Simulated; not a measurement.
Run report: AlH3, geometry relaxation

System: AlH3.
Method: RKS PBE0-D4/def2-TZVP.

Figures and captions count atoms from 1; the log counts them from 0 in places.

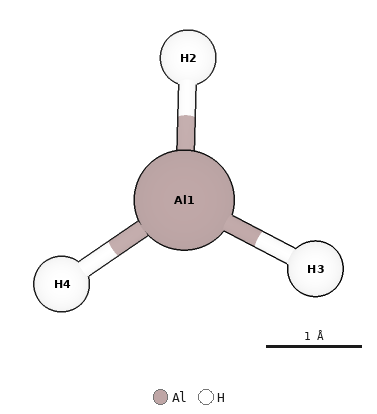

**Figure 1.** The input geometry (ball-and-stick view, seen at a tilt; atoms are numbered from 1 in the order of the input). Sticks mark near contacts. Bond lengths as drawn: Al–H 1.59 to 1.60 Å.

Input
```yaml
crystal:
  periodic: [false, false, false]
  atoms:
    - {symbol: Al, position_ang: [-1.571194, 0.014103, -0.148567]}
    - {symbol: H, position_ang: [-1.806199, -0.875593, -1.459373]}
    - {symbol: H, position_ang: [-1.818366, -0.656309, 1.273862]}
    - {symbol: H, position_ang: [-1.649158, 1.597953, -0.286503]}
basis:
  gaussian: {orbitals: def2-TZVP}
hamiltonian: {xc: pbe0, dispersion: d4}
relax: {f_tol: 0.005, max_steps: 200}
```

Machine: 4 threads of Intel Xeon @ 2.90GHz, 54 GiB of memory available, shared host.

Launched with:
```bash
dft run in.yaml --threads 4 --pin off --events-out ev --progress --plain --max-ram 9574MiB
```

What the program printed
```
Functional definition: PBE0
  name "PBE0"
  cite "Adamo & Barone, J. Chem. Phys. 110, 6158 (1999) doi:10.1063/1.478522"
  cite "Perdew, Burke & Ernzerhof, Phys. Rev. Lett. 77, 3865 (1996) doi:10.1103/PhysRevLett.77.3865"
  parent pbe
  parameter a = 0.25
  parameter kappa = 0.804
  parameter beta = 0.06672455060314922
  exchange = (1 - a)*pbe_x(kappa = kappa, mu = beta*pi^2/3) + a*exact_x
  correlation = pbe_c(beta = beta)
411 factors; their error is unknown
mean field evaluation 1: about -6641.2114 eV, gradient 1.0e1 eV
mean field evaluation 2: about -6641.5848 eV, gradient 3.3e0 eV
mean field evaluation 4: about -6641.6200 eV, gradient 7.0e-2 eV
mean field evaluation 8: about -6641.6320 eV, gradient 5.5e-4 eV
mean field -6641.63204790 eV, -244.0754759005 hartree, gradient 1.6e-5 eV, S^2 0.000000; 0 other end points of the search recorded, 0 dependent functions left out
the calculation of the forces begins
reference -6641.63207772 eV, -244.0754769962 hartree; 8, 8 occupied and 47, 47 virtual orbitals, 411 factors
relax step   1: F+E_penalty+E_count = -6641.65591157 eV  Δ(F+E_penalty+E_count) = +0.000e0 eV  max|allowed force component| = 9.516e-1 eV/Å  Δτ_max = 0.0000 Å  (18 SCF iters, accepted)
these checks for a lower state are left out or cut short: starts, cluster_reference, orbital_swaps, neighbouring_geometries, increment
411 factors; their error is unknown
mean field evaluation 16: about -6641.6974 eV, gradient 6.9e-5 eV
mean field -6641.69735563 eV, -244.0778759151 hartree, gradient 6.9e-5 eV, S^2 0.000000; 0 other end points of the search recorded, 0 dependent functions left out
the calculation of the forces begins
reference -6641.69738560 eV, -244.0778770167 hartree; 8, 8 occupied and 47, 47 virtual orbitals, 411 factors
relax step   2: F+E_penalty+E_count = -6641.72116008 eV  Δ(F+E_penalty+E_count) = -6.525e-2 eV  max|allowed force component| = 3.839e-1 eV/Å  Δτ_max = 0.1947 Å  (20 SCF iters, accepted)
these checks for a lower state are left out or cut short: starts, cluster_reference, orbital_swaps, neighbouring_geometries, increment
411 factors; their error is unknown
mean field -6641.71998791 eV, -244.0787076362 hartree, gradient 1.6e-5 eV, S^2 0.000000; 0 other end points of the search recorded, 0 dependent functions left out
the calculation of the forces begins
reference -6641.72001796 eV, -244.0787087407 hartree; 8, 8 occupied and 47, 47 virtual orbitals, 411 factors
relax step   3: F+E_penalty+E_count = -6641.74383496 eV  Δ(F+E_penalty+E_count) = -2.267e-2 eV  max|allowed force component| = 1.766e-2 eV/Å  Δτ_max = 0.0529 Å  (19 SCF iters, accepted)
these checks for a lower state are left out or cut short: starts, cluster_reference, orbital_swaps, neighbouring_geometries, increment
411 factors; their error is unknown
mean field -6641.72002928 eV, -244.0787091565 hartree, gradient 4.2e-5 eV, S^2 0.000000; 0 other end points of the search recorded, 0 dependent functions left out
the calculation of the forces begins
reference -6641.72005934 eV, -244.0787102610 hartree; 8, 8 occupied and 47, 47 virtual orbitals, 411 factors
relax step   4: F+E_penalty+E_count = -6641.74387950 eV  Δ(F+E_penalty+E_count) = -4.454e-5 eV  max|allowed force component| = 8.085e-4 eV/Å  Δτ_max = 0.0015 Å  (15 SCF iters, accepted)
411 factors; their error is unknown
mean field evaluation 32: about -6641.7200 eV, gradient 5.0e-2 eV
```

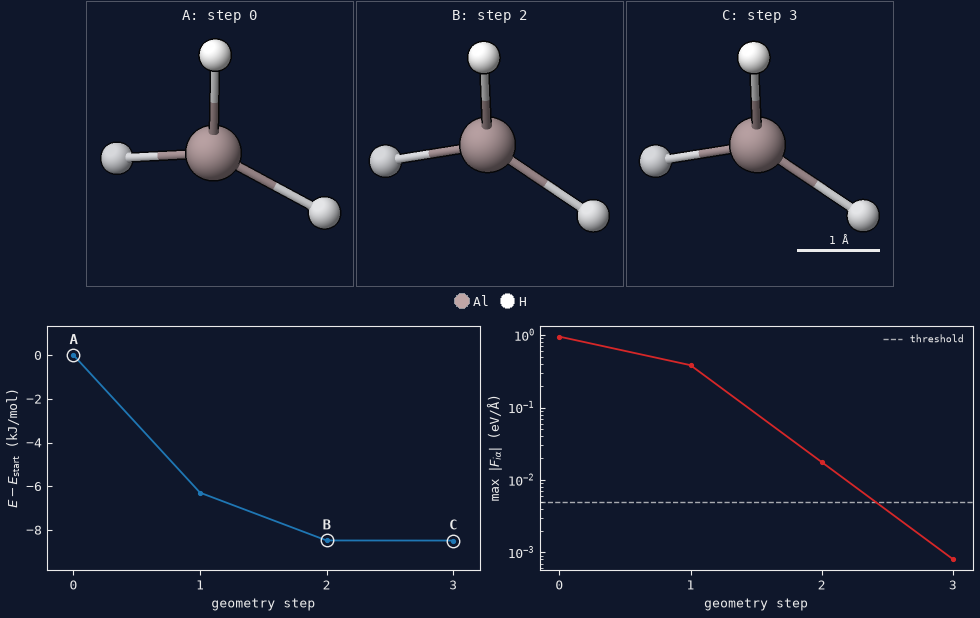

**Figure 2.** Frames of the relaxation (ball-and-stick view, seen at a tilt) above the curves, on which the letters mark them (the first geometry is step 0 here and step 1 in the log).

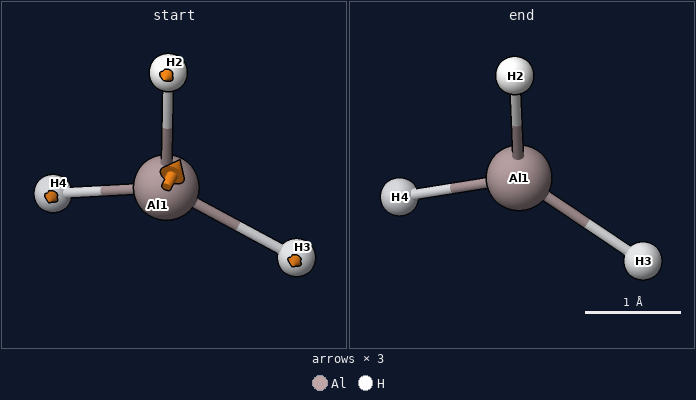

**Figure 3.** Before (left) and after (right) the relaxation, at one scale (ball-and-stick view, seen at a tilt). The orange arrows give the displacements, magnified 3 times. Al1 moves most after the best rigid fit: 0.14 Å. Largest moves by element: Al 0.14 Å, H 0.05 Å. Distances before and after: Al1–H2 1.602 → 1.586 Å, Al1–H3 1.592 → 1.586 Å. Over 3 geometry steps the energy falls by 8.49 kJ/mol. The largest force component goes from 0.95 to 0.00081 eV/Å. (Atoms are counted from 1 in the order of the input.)

```
mean field -6641.72002928 eV, -244.0787091565 hartree, gradient 4.2e-5 eV, S^2 0.000000; 1 other end points of the search recorded, 0 dependent functions left out
the calculation of the forces begins
reference -6641.72005934 eV, -244.0787102610 hartree; 8, 8 occupied and 47, 47 virtual orbitals, 411 factors
Total energy: -6641.74390956 eV, -244.0795867405 hartree
Atom 0 at    -1.711244     0.020038    -0.155147 Å, force     0.000100     0.000023     0.000043 eV/Å
Atom 1 at    -1.759733    -0.879660    -1.460211 Å, force    -0.000009     0.000445     0.000642 eV/Å
Atom 2 at    -1.771574    -0.657242     1.277565 Å, force    -0.000002     0.000341    -0.000740 eV/Å
Atom 3 at    -1.602366     1.597018    -0.282787 Å, force    -0.000089    -0.000808     0.000055 eV/Å
Dipole moment:    -0.000019    -0.000001    -0.000003 e Å
```

Trajectory as extended XYZ (Å, eV, eV/Å), 4 frames, from step=1 to step=4
```
4
Properties=species:S:1:pos:R:3:forces:R:3 step=1 energy=-6641.65591
Al   -1.5712    0.0141   -0.1486   -0.9516  -0.0200  -0.1310
H    -1.8062   -0.8756   -1.4594    0.3286   0.0637   0.1276
H    -1.8184   -0.6563    1.2739    0.3139   0.0093  -0.0200
H    -1.6492    1.5980   -0.2865    0.3092  -0.0530   0.0234
4
Properties=species:S:1:pos:R:3:forces:R:3 step=2 energy=-6641.72116
Al   -1.7655    0.0236   -0.1559    0.3839  -0.0320  -0.0045
H    -1.7423   -0.8934   -1.4781   -0.1193   0.1785   0.2450
H    -1.7542   -0.6661    1.2966   -0.1173   0.1267  -0.2587
H    -1.5829    1.6161   -0.2831   -0.1473  -0.2733   0.0182
4
Properties=species:S:1:pos:R:3:forces:R:3 step=3 energy=-6641.74384
Al   -1.7127    0.0201   -0.1552    0.0097  -0.0004   0.0005
H    -1.7593   -0.8804   -1.4613   -0.0027   0.0103   0.0146
H    -1.7711   -0.6578    1.2787   -0.0026   0.0078  -0.0163
H    -1.6018    1.5982   -0.2828   -0.0045  -0.0177   0.0013
4
Properties=species:S:1:pos:R:3:forces:R:3 step=4 energy=-6641.74388
Al   -1.7112    0.0200   -0.1551    0.0001   0.0000   0.0000
H    -1.7597   -0.8797   -1.4602    0.0000   0.0004   0.0006
H    -1.7716   -0.6572    1.2776    0.0000   0.0003  -0.0007
H    -1.6024    1.5970   -0.2828   -0.0001  -0.0008   0.0001
```

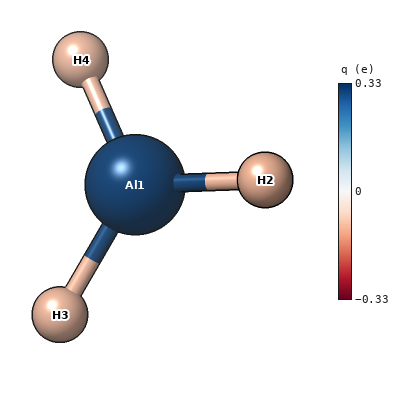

**Figure 4.** Mulliken charges, as the colour of each atom (ball-and-stick view, seen at a tilt; atoms are numbered from 1 in the order of the input; Mulliken charges depend strongly on the basis). By element: Al +0.31 and H −0.10 e.

Key numbers

```tsv
quantity	value
outcome	converged
total energy	−6641.7439 eV
mean-field energy	−6641.7201 eV
dispersion energy	−0.0239 eV
SCF solution under orbital rotations	stable
largest force (length of the vector) at the end	0.001 eV/Å
dipole moment	0.00 D
wall time	1 s (CPU time 2.9 s)
peak memory	0.47 GiB
```
